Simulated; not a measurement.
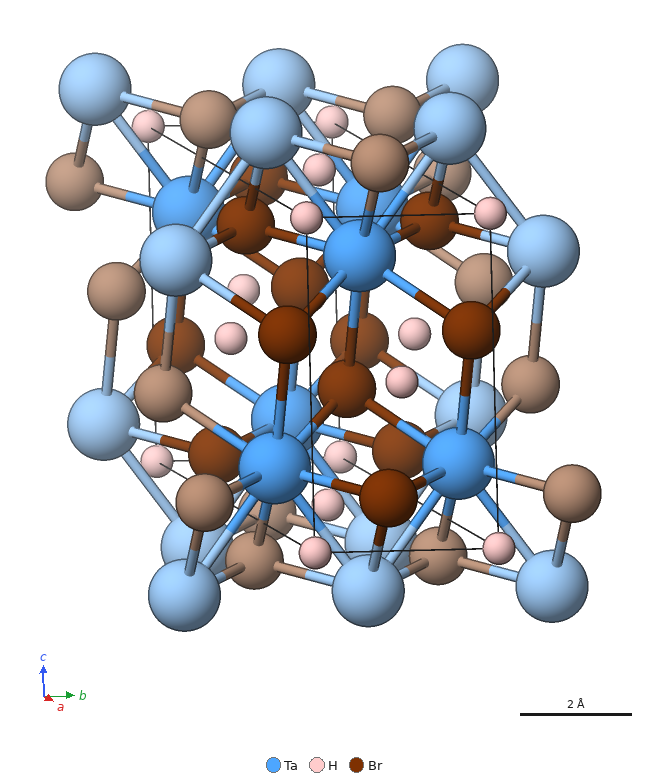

Fig. 1: The structure as given in the input (ball-and-stick view of the cell 2 times as large as that of the calculation, set on its symmetry axes, seen slightly off an axis; neighbours outside the cell are drawn fainter). An atom can appear more than once, as a periodic image.

## TaHBr2: geometry relaxation

System: TaHBr2 (8 atoms in the cell).
Method: DFT PBE, scalar-relativistic, plane waves, PAW, no spin polarisation.

The structure was made by a generator, so it may or may not be a known phase.

## Input
```yaml
crystal:
  lattice:
    - [7.1189633351, -1.6960007569, 0.0]
    - [7.1189633351, 1.6960007569, 0.0]
    - [-0.7748852391, 0.0, 6.0105710166]
  atoms:
    - { symbol: Ta, position: [0.7568300649, 0.7568300649, 0.1875552953] }
    - { symbol: Ta, position: [0.246625014, 0.246625014, 0.8111276218] }
    - { symbol: H, position: [0.4972425338, 0.4972425338, 0.5029440341] }
    - { symbol: H, position: [0.002492078, 0.002492078, 0.0007288625] }
    - { symbol: Br, position: [0.3920324945, 0.3920324945, 0.1272876159] }
    - { symbol: Br, position: [0.8607757651, 0.8607757651, 0.6130417067] }
    - { symbol: Br, position: [0.1429547924, 0.1429547924, 0.385761587] }
    - { symbol: Br, position: [0.6112939594, 0.6112939594, 0.8715532767] }
basis:
  ecutwfc: 420
kpoints:
  mp_grid: { grid: [6, 6, 4] }
hamiltonian:
  xc: pbe
scf:
  occupations: { method: gaussian, width: 0.1 }
  lower_state_search: "off"
output:
  forces: true
  stress: true
  eigenvalues: true
relax:
  adjacent_minimum: "off"
  f_tol: 0.04
  max_steps: 70
  cell: { stress_tol: 0.4 }
```

Run on 1 thread of Arm Neoverse V1, 24 GiB of memory available, shared host.

Command:
```bash
dft run input.yaml --threads 1 --pin off --max-ram 2560MiB --backend cpu --events-out ev --progress --plain --runs-dir out
```

## Log
```
basis.fft_grid_basis auto: the FFT boxes are laid along the combinations [[1, -1, 0], [0, 1, 0], [0, 0, 1]] of the cell's own vectors, 3.392, 7.318 and 6.060 Å long. The dense box has 24×50×45 points. Along the cell's own vectors, as sized, it would have 50×50×45, 2.08 times as many. Of the 2 symmetry operations that the crystal satisfies within crystal.symmetry.tolerance (time reversal apart; of a slab, those that keep its plane) the dense box along the cell's own vectors carries 2, and the one as laid loses 1 of those. basis.fft_grid_basis: typed keeps the cell's own vectors: state it where this run's energies or levels are differenced outside the engine with another run's, or held beside a run that keeps those vectors.
Engine: dft, aarch64-unknown-linux-gnu
Pseudopotentials: kind: paw
Pseudopotential: Ta, paw, valence charge 13, recommended cutoff 420 eV (normal), Ta.paw
Pseudopotential: H, paw, valence charge 1, recommended cutoff 420 eV (normal), H.paw
Pseudopotential: Br, paw, valence charge 7, recommended cutoff 420 eV (normal), Br.paw
Functional definition: PBE
  parameter kappa = 0.804
  parameter beta = 0.06672455060314922
  exchange = pbe_x(kappa = kappa, mu = beta*pi^2/3)
  correlation = pbe_c(beta = beta)
Crystal: 8 atoms, lattice volume = 145.140 Å³
Basis set: ecut = 420 eV, 2849 PW (Γ), FFT grids on a1−a2, a2, a3, exchange–correlation on 48×100×90 points (8 copies of the dense FFT grid, shifted against one another)
Bands: 36, of which v1, the nominal top of the filled ones, is band 28 counted from 1 (27 counted from 0)
Symmetry: 2 space group operations
Space group: Cm (ITA 8), of the structure as read, at distance tolerance 5.3e-5 Å
k-points: 47 of 144 (time reversal used)
Non-local potential: Ta, projectors of the file, l = 0: 3, l = 1: 2, l = 2: 2, l = 3: 1
Non-local potential: H, projectors of the file, l = 0: 2, l = 1: 1
Non-local potential: Br, projectors of the file, l = 0: 2, l = 1: 2, l = 2: 2
PAW form: soft (Blöchl's): semilocal exchange-correlation on the pseudo side does not see the compensation charge
PAW one-centre angular grid: Ta, 590 points (default); XC on 64 Gauss nodes
PAW one-centre angular grid: H, 110 points (default); XC on 64 Gauss nodes
PAW one-centre angular grid: Br, 110 points (default); XC on 64 Gauss nodes
Initial density: superposition of atomic densities (neutral atoms: chi_scale 0, normalization atom), corrected by the library's trained network
Initial wavefunctions: pseudopotential atomic-orbital guess
Functional: x = pbe(κ = 0.804, μ = 0.2195149727645171), c = pbe(β = 0.06672455060314922)
SCF iter   1: F=—  HF=-31028.231592 eV  |F-HF|=—  |Δ(HF+E_count)|=         —  Δρ=1.15e-2  dr2=3.11e-1  ethr=1.77e-3  ⟨swp⟩=8.2  Hψ=8411  notcnv=0
preconditioner: auto → Kerker (q_TF=auto, 2.328 Å⁻¹)  [metal: Δε(μ)=0.033 eV  Ē_g=8.932 eV  σ=0.100 eV  W_gap=0.18  n_scr=34 (ndim 8)  ℏωp=19.5 eV  f_vac=0.002  D(μ)=1.62/eV (n_scr^D=6)]
SCF iter   2: F=—  HF=-31028.188033 eV  |F-HF|=—  |Δ(HF+E_count)|=   4.36e-2  Δρ=6.14e-3  dr2=9.54e-2  ethr=5.56e-4  ⟨swp⟩=1.0  Hψ=2070  notcnv=0
SCF iter   3: F=—  HF=-31028.169047 eV  |F-HF|=—  |Δ(HF+E_count)|=   1.90e-2  Δρ=1.11e-3  dr2=2.33e-3  ethr=1.70e-4  ⟨swp⟩=2.5  Hψ=2381  notcnv=0
SCF iter   4: F=—  HF=-31028.169158 eV  |F-HF|=—  |Δ(HF+E_count)|=   1.11e-4  Δρ=4.18e-4  dr2=6.54e-4  ethr=4.16e-6  ⟨swp⟩=2.0  Hψ=2608  notcnv=0  defer=33
SCF iter   5: F=—  HF=-31028.169085 eV  |F-HF|=—  |Δ(HF+E_count)|=   7.24e-5  Δρ=9.72e-5  dr2=4.52e-5  ethr=1.17e-6  ⟨swp⟩=2.0  Hψ=1724  notcnv=0  defer=33
SCF iter   6: F=—  HF=-31028.169096 eV  |F-HF|=—  |Δ(HF+E_count)|=   1.07e-5  Δρ=3.89e-5  dr2=5.39e-6  ethr=8.08e-8  ⟨swp⟩=2.0  Hψ=2352  notcnv=0  defer=61
SCF iter   7: F=—  HF=-31028.169097 eV  |F-HF|=—  |Δ(HF+E_count)|=   8.49e-7  Δρ=9.23e-6  dr2=3.34e-7  ethr=9.63e-9  ⟨swp⟩=2.0  Hψ=2345  notcnv=0  defer=61
SCF iter   8: F=-31028.169097 eV  HF=-31028.169097 eV  |F-HF|=1.19e-9  |Δ(HF+E_count)|=   1.21e-7  Δρ=2.60e-6  dr2=2.09e-8  ethr=1.79e-10  ⟨swp⟩=10.9  Hψ=8125  notcnv=0
SCF 1 converged in 8 iterations: F = -31028.169097 eV  dr2 = 2.09e-8
  greatest PAW one-centre occupation: 0.999 electrons in one spin orbital (limit 2), on the Ta atom at site 1 (counted from 0), in its partial waves of l = 0
relax step   1: F+E_penalty+E_count = -31028.16909699 eV  Δ(F+E_penalty+E_count) = +0.000e0 eV  max|allowed force component| = 1.609e-2 eV/Å  Δτ_max = 0.0000 Å  P = -0.061 GPa  Ω = 145.140 Å³  (8 SCF iters, dr2 threshold 1.00e-7 eV, accepted)
Initial density: handed on by an earlier stage of this run
Initial wavefunctions: pseudopotential atomic-orbital guess (no wavefunctions were taken with the density)
iter 1 solved again at ethr=5.01e-7 eV; its pass at ethr=3.10e-3 eV (dr2=2.81e-4 eV) is discarded
SCF iter   1: F=—  HF=-31028.169093 eV  |F-HF|=—  |Δ(HF+E_count)|=         —  Δρ=2.92e-6  dr2=2.36e-8  ethr=5.01e-7  ⟨swp⟩=4.2  Hψ=13373  notcnv=0
eigensolver tolerance schedule: the retry pair's looser diagonalisation over-reported the residual by 11885.10 of it (diagonalisation noise at an unbounded share of the residual, at the tolerance the schedule requests for it); recorded, not acted on — ethr = c·dr2/N_el stays at c = 1.0e-1
preconditioner: auto → Kerker (q_TF=auto, 2.328 Å⁻¹)  [metal: Δε(μ)=0.033 eV  Ē_g=8.996 eV  σ=0.100 eV  W_gap=0.18  n_scr=34 (ndim 8)  ℏωp=19.5 eV  f_vac=0.003  D(μ)=1.90/eV (n_scr^D=8)]
SCF iter   2: F=—  HF=-31028.169097 eV  |F-HF|=—  |Δ(HF+E_count)|=   4.37e-6  Δρ=2.00e-6  dr2=1.28e-8  ethr=4.22e-11  ⟨swp⟩=4.3  Hψ=4572  notcnv=0
iter 3 did not close the SCF: its close was put off for the readings that it lacked (scf_convergence_deferred on its scf_iter line)
SCF iter   3: F=-31028.169097 eV  HF=-31028.169097 eV  |F-HF|=6.55e-10  |Δ(HF+E_count)|=   3.35e-9  Δρ=9.93e-7  dr2=3.98e-9  ethr=2.28e-11  ⟨swp⟩=2.4  Hψ=2384  notcnv=0
iter 4 did not close the SCF: its close was put off for the readings that it lacked (scf_convergence_deferred on its scf_iter line)
SCF iter   4: F=-31028.169097 eV  HF=-31028.169097 eV  |F-HF|=4.07e-10  |Δ(HF+E_count)|=  9.75e-10  Δρ=6.91e-7  dr2=7.39e-10  ethr=7.10e-12  ⟨swp⟩=2.0  Hψ=2423  notcnv=0
iter 5 did not close the SCF: its close was put off for the readings that it lacked (scf_convergence_deferred on its scf_iter line)
SCF iter   5: F=-31028.169097 eV  HF=-31028.169097 eV  |F-HF|=4.73e-11  |Δ(HF+E_count)|=  7.64e-11  Δρ=2.18e-7  dr2=1.04e-10  ethr=1.32e-12  ⟨swp⟩=2.9  Hψ=2627  notcnv=0
SCF iter   6: F=-31028.169097 eV  HF=-31028.169097 eV  |F-HF|=1.46e-11  |Δ(HF+E_count)|=    0.00e0  Δρ=4.37e-8  dr2=2.54e-12  ethr=1.00e-12  ⟨swp⟩=2.8  Hψ=4612  notcnv=0
SCF 2 converged in 6 iterations: F = -31028.169097 eV  dr2 = 2.54e-12
relax step   2: F+E_penalty+E_count = -31028.16909699 eV  Δ(F+E_penalty+E_count) = -6.530e-9 eV  max|allowed force component| = 1.606e-2 eV/Å  Δτ_max = 0.0000 Å  P = -0.061 GPa  Ω = 145.140 Å³  stress off target by 1.27e-1 GPa  SCF on the basis re-selected at this cell (its energy is not comparable with the rows above)  (6 SCF iters)
```

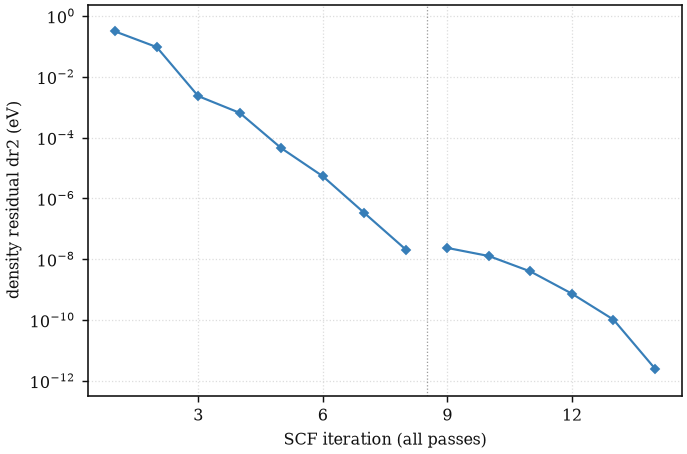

Fig. 2: Convergence of the self-consistent field: density residual dr2 against the SCF iteration. The dotted lines part the SCF passes of the relaxation: geometry steps, rejected trials and re-solves on a re-selected basis. The passes take 8 and 6 iterations.

```
basis re-selected at this cell: Δ(F+E_penalty+E_count) = -6.530e-9 eV, ΔP = -0.000 GPa vs the last step (what re-selecting the basis moved, of the pressure what is left beyond the Pulay correction that the steps carried, after the strain that the cell walked since its last selection, with what the two solves' SCF thresholds leave and, on support functions, any second-order correction that the steps lacked; it is no measure of the basis error at this ecutwfc). This SCF's stress stands 1.27e-1 GPa from its target on what of the cell is left free (relax.cell.stress_tol is 4.00e-1 GPa) and its largest allowed force component is 1.61e-2 eV/Å (relax.f_tol is 4.00e-2 eV/Å): within both
SCF converged after 6 iterations
Free energy (F): -31028.169097 eV
Harris-Foulkes:  -31028.169097 eV  (|F-HF|=1.46e-11)
Internal energy: -31028.159616 eV  (E = F + TS)
E sigma→0 (E₀):  -31028.164357 eV
Entropy (-TS):   -0.009481 eV (-1.185 meV/atom)
Fermi energy:    9.631916 eV
--- Per-component energies (eV) ---
  E_band       = -427.889654
  E_kinetic    = 1290.084301
  E_local      = -3488.666625  (includes V_loc(G=0)·N_el)
  E_nonlocal   = 313.149061
  E_hartree    = 1286.954754
  E_xc         = -1508.975929
  E_vxc        = -841.487345  (∫ρ·V_xc dr)
  E_paw        = -25782.130413  (= ΣΔE_a)
  E_vpaw       = -274.876872  (= ΣTr[D̂ρ^β])
  E_aug_tail   = -0.001692  (compensation charges beyond the density's cutoff)
  E_ewald      = -3138.573073
  E_smearing   = -0.009481  (= −TS)
  E_closure    = 0.000000  (closes the sum)
  Σ components = -31028.169097   (vs F -31028.169097, Δ=0.00e0)
--- Forces (eV/Å), atoms counted from 1 ---
  atom   1  Ta     0.01606432    -0.00000000    -0.01253454
  atom   2  Ta    -0.01265699     0.00000000     0.01526364
  atom   3  H      0.00870475     0.00000000     0.00176161
  atom   4  H     -0.01145135    -0.00000000    -0.00258624
  atom   5  Br    -0.00155406    -0.00000000     0.00050139
  atom   6  Br     0.01430669     0.00000000     0.00284427
  atom   7  Br    -0.01526938    -0.00000000    -0.00223177
  atom   8  Br     0.00185942     0.00000000    -0.00301818
  max |Σ_I F_I| component: 3.41e-6 eV/Å
--- Stress (GPa, compression-positive) ---
       -0.086345      -0.000000       0.065957
       -0.000000      -0.076612       0.000000
        0.065957       0.000000      -0.019016
  P = ⅓ Tr σ = -0.0607 GPa (-0.607 kbar)
--- Band table (eV; the first three rows and the last of 47) ---
  k-point 0: bands = ["-58.9663", "-58.9065", "-25.7047", "-25.6824", "-25.5434", "-25.4736", "-25.2258", "-25.1491", "-8.1156", "-7.4973", "-6.9691", "-6.9599", "1.7628", "2.1951", "2.8666", "3.5302", "4.3621", "4.9713", "5.6346", "5.6937", "5.7159", "6.0980", "6.5732", "7.0600", "7.4099", "7.6461", "9.4015", "9.4658", "9.9241", "10.9656", "11.0341", "11.2920", "11.8285", "11.8522", "12.2285", "12.8568"]
  k-point 1: bands = ["-58.9662", "-58.9066", "-25.6978", "-25.6804", "-25.5448", "-25.4727", "-25.2268", "-25.1578", "-7.9966", "-7.4901", "-7.1322", "-6.9632", "1.7922", "2.7972", "2.9243", "3.5374", "4.2798", "5.0582", "5.1943", "5.5465", "5.6226", "5.8983", "6.1636", "6.8847", "7.5493", "7.7726", "9.1440", "9.2988", "10.0646", "10.7241", "11.3185", "11.6084", "11.6912", "11.9751", "12.2413", "13.0249"]
  k-point 2: bands = ["-58.9662", "-58.9067", "-25.6913", "-25.6778", "-25.5461", "-25.4718", "-25.2277", "-25.1666", "-7.7893", "-7.5679", "-7.2622", "-7.0022", "2.0230", "2.7527", "3.5542", "3.8482", "4.1786", "4.5182", "4.8744", "5.1737", "5.5791", "5.7586", "6.2605", "6.6959", "7.5803", "7.8198", "8.8091", "9.1706", "10.0470", "10.5114", "11.4768", "11.6369", "12.0106", "12.0922", "12.7774", "13.1124"]
  k-point 46: bands = ["-58.9661", "-58.9067", "-25.6913", "-25.6778", "-25.5461", "-25.4718", "-25.2277", "-25.1666", "-7.6696", "-7.5962", "-7.3305", "-7.0465", "2.4879", "2.6774", "3.6267", "3.6984", "3.7102", "4.4617", "4.9932", "5.2467", "5.5701", "5.6393", "6.2138", "6.6258", "7.5186", "8.1262", "9.1673", "9.3488", "9.6421", "10.4634", "11.3139", "11.7578", "11.9193", "12.1068", "12.6851", "13.1281"]
--- Relaxed structure (1 steps of the walk, 1 accepted, 1 SCFs on fresh bases) ---
  F+E_penalty+E_count = -31028.16909699 eV   max|allowed force component| = 1.606e-2 eV/Å   (the final SCF, on the basis selected at the relaxed cell)
  cell:  # Å, volume = 145.1405 Å³
    - [7.1189633351, -1.6960007569, 0.0]
    - [7.1189633351, 1.6960007569, 0.0]
    - [-0.7748852391, 0.0, 6.0105710166]
  atoms:
    - { symbol: Ta, position: [0.7568300649, 0.7568300649, 0.18755529529999998] }
    - { symbol: Ta, position: [0.24662501399999995, 0.24662501399999995, 0.8111276218] }
    - { symbol: H, position: [0.49724253379999994, 0.49724253379999994, 0.5029440341] }
    - { symbol: H, position: [0.002492078, 0.002492078, 0.0007288624999999999] }
    - { symbol: Br, position: [0.3920324945, 0.3920324945, 0.1272876159] }
    - { symbol: Br, position: [0.8607757651, 0.8607757651, 0.6130417067] }
    - { symbol: Br, position: [0.14295479239999997, 0.14295479239999997, 0.385761587] }
    - { symbol: Br, position: [0.6112939593999999, 0.6112939593999999, 0.8715532767] }
```

## Trajectory as extended XYZ (Å, eV, eV/Å), 2 frames, from step=1 to step=2
```
8
Lattice="7.1190 -1.6960 0.0000 7.1190 1.6960 0.0000 -0.7749 0.0000 6.0106" Properties=species:S:1:pos:R:3:forces:R:3 step=1 energy=-31028.16910 pressure_GPa=-0.06
Ta   10.6304    0.0000    1.1273    0.0161   0.0000  -0.0125
Ta    2.8829    0.0000    4.8753   -0.0126   0.0000   0.0152
H     6.6900    0.0000    3.0230    0.0087   0.0000   0.0018
H     0.0349    0.0000    0.0044   -0.0115   0.0000  -0.0026
Br    5.4831    0.0000    0.7651   -0.0016   0.0000   0.0005
Br   11.7806    0.0000    3.6847    0.0143   0.0000   0.0028
Br    1.7365    0.0000    2.3186   -0.0152   0.0000  -0.0022
Br    8.0282    0.0000    5.2385    0.0019   0.0000  -0.0030
8
Lattice="7.1190 -1.6960 0.0000 7.1190 1.6960 0.0000 -0.7749 0.0000 6.0106" Properties=species:S:1:pos:R:3:forces:R:3 step=2 energy=-31028.16910 pressure_GPa=-0.06
Ta   10.6304    0.0000    1.1273    0.0161   0.0000  -0.0125
Ta    2.8829    0.0000    4.8753   -0.0127   0.0000   0.0153
H     6.6900    0.0000    3.0230    0.0087   0.0000   0.0018
H     0.0349    0.0000    0.0044   -0.0115   0.0000  -0.0026
Br    5.4831    0.0000    0.7651   -0.0016   0.0000   0.0005
Br   11.7806    0.0000    3.6847    0.0143   0.0000   0.0028
Br    1.7365    0.0000    2.3186   -0.0153   0.0000  -0.0022
Br    8.0282    0.0000    5.2385    0.0019   0.0000  -0.0030
```

## Results in brief

| quantity | value |
| --- | --- |
| outcome | converged |
| space group (tolerance 0.01 Å) | Cm (8) |
| electrons treated | 56 |
| free energy | −31028.1691 eV |
| Fermi energy | 9.632 eV |
| gap on the k-point mesh | none (metallic) |
| pressure | −0.06 GPa |
| final volume | 145.14 Å³ |
| largest force (length of the vector) at the end | 0.020 eV/Å |
| final cell | a = 7.318 Å, b = 7.318 Å, c = 6.060 Å, α = 97.15°, β = 97.15°, γ = 26.80° |
| wall time | 62 s |
| peak memory | 0.47 GiB |

## Notes

Spin–orbit coupling is left out, which matters for Ta.
